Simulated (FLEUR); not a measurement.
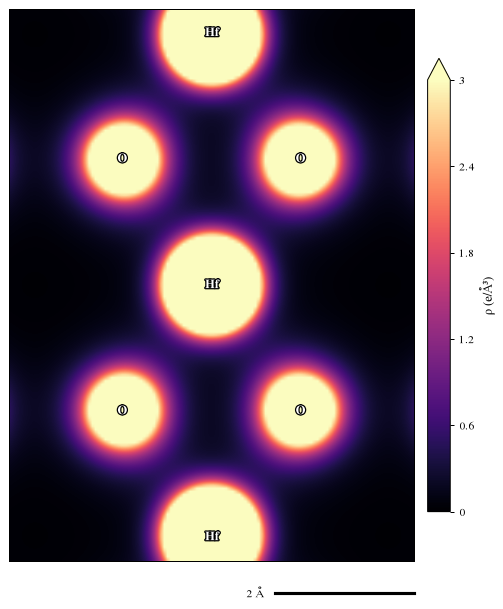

HfO₂. Total electron density on the (110) plane of the conventional cell.

Space group Fm-3m.

Level of theory: Kohn-Sham DFT of a periodic cell, WC, spin-orbit coupling, all-electron in FLEUR MaX-R8.1 (later development tree).

The calculation treats all electrons.

Q: Read the bonding off the picture.

A: The section cuts through Hf and O sites. Hf–O (2.21 Å): the density is about 0.52 e/Å³ at the midpoint. Between the atoms the lowest density in this plane is 0.02 e/Å³.

Q: Metal or insulator at this level of theory?

A: It is gapped, with a Kohn–Sham gap of 3.6 eV on the k-point mesh (the band edges may lie off the mesh, which would make the gap smaller).

The WC band structure with spin-orbit coupling behind this (3 atoms in its input) took 7.4 min of wall time on one thread of Arm Neoverse V1. The host was shared with other jobs.
